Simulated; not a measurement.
# Si¹²⁺ in [He]: an all-electron calculation

Aim: the levels, the sizes of the orbitals and the parts of the energy of the silicon ion Si12+.

Program: a radial shooting solver on a logarithmic mesh, Libxc functionals. Level of theory: non-relativistic Kohn-Sham, LDA (Slater exchange, Perdew-Wang correlation), spin-polarised, spherical densities, point nucleus. These are calculated values, not measurements, unless marked.

### 1 Starting point

```
element       : silicon (Z = 14)
charge        : +12
electrons     : 2
configuration : [He]
```

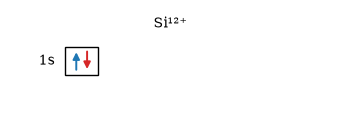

Outer shells as boxes.

In the logs a row gives level, spin channel, occupation and eigenvalue; Etot, Ekin, Encl (electron-nucleus), Eh (Hartree) and Exc are energies, all in hartree; err is the last residual, it the number of iterations.

### 2 The run

Input:

```text
Z 14
configuration [He]
relativity non-relativistic
functional lda,pw
spin polarised
nucleus point
```

Run with:

```bash
> python run_ks.py task.json out
```

This one command runs every case of the session in turn.

What it wrote:

```text
1s      1   1.0000         -85.91817682
1s      2   1.0000         -85.91817682
Etot -186.37551813499306
Ekin 186.21090244091405
Encl -382.0632159594815
Eh 16.98804121272837
Exc -7.511245829153971
err 4.4414448372833e-10
it 12
```

Wall time 0.03 s (1 thread of Arm Neoverse V2, shared host); peak memory 0.24 GiB.

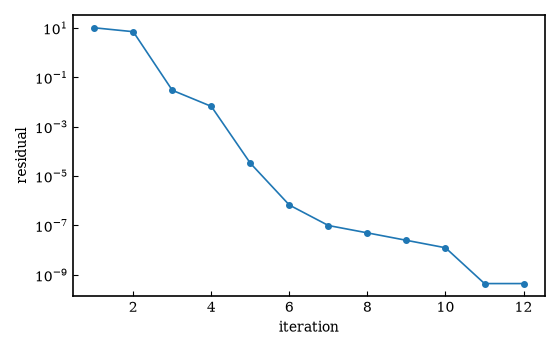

Residual of the self-consistent cycle.

### 3 Orbitals and density

Radial moments (bohr):

```
level  occupation  energy (eV)     <r>  outermost maximum (interpolated)  90 % within  nodes
   1s           2      -2338.0  0.1106                            0.0729        0.197      0
```

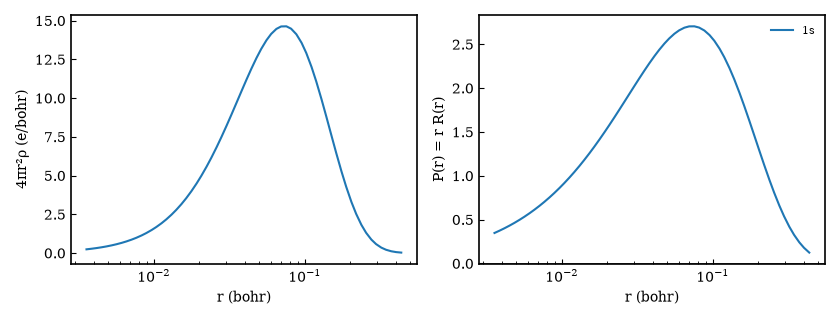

Radial density (left) and radial functions of outer levels (right).

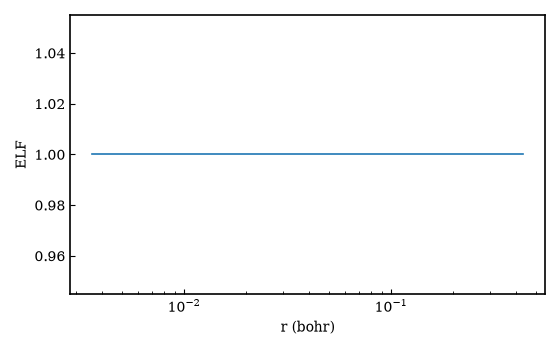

Electron localisation function against radius.

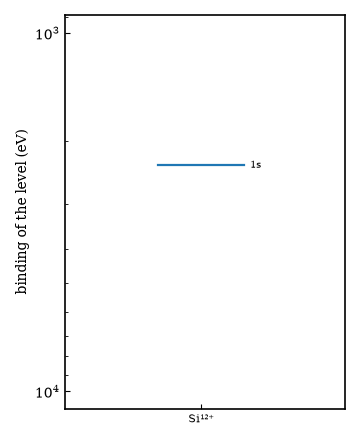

Level scheme on a logarithmic scale; filled levels blue, empty ones red.

Radial Coulomb (F) and exchange (G) integrals, eV:

```
integral  shells   value
      F0  1s, 1s  231.13
```

X-ray form factor f at sin θ/λ (1/Å): 0.05: 2.00, 0.15: 1.99, 0.25: 1.98, 0.4: 1.96, 0.6: 1.92, 1: 1.78, 1.5: 1.55.

### 4 Results

| quantity | value |
| --- | --- |
| total energy | -186.37552 hartree |
| exchange-correlation share of it | 4.03 % |
| −T/E | 0.9991 |
| highest occupied level | 1s, -2338.0 eV |
| most extended occupied level | 1s up, <r> = 0.111 bohr |
| radius at density 0.001 e/bohr³ | 0.532 bohr |
| maxima of the radial density | 1 |
| ionisation energy, NIST | 2437.7 (theory) eV |

The radial density shows 1 maxima for 1 occupied principal shells. The ratio −T/E is 0.9991; for a non-relativistic Coulomb system it is 1 up to the kinetic part of correlation. The top level binds by 2338.0 eV, 96 % of the NIST ionisation energy of 2437.7 eV. 
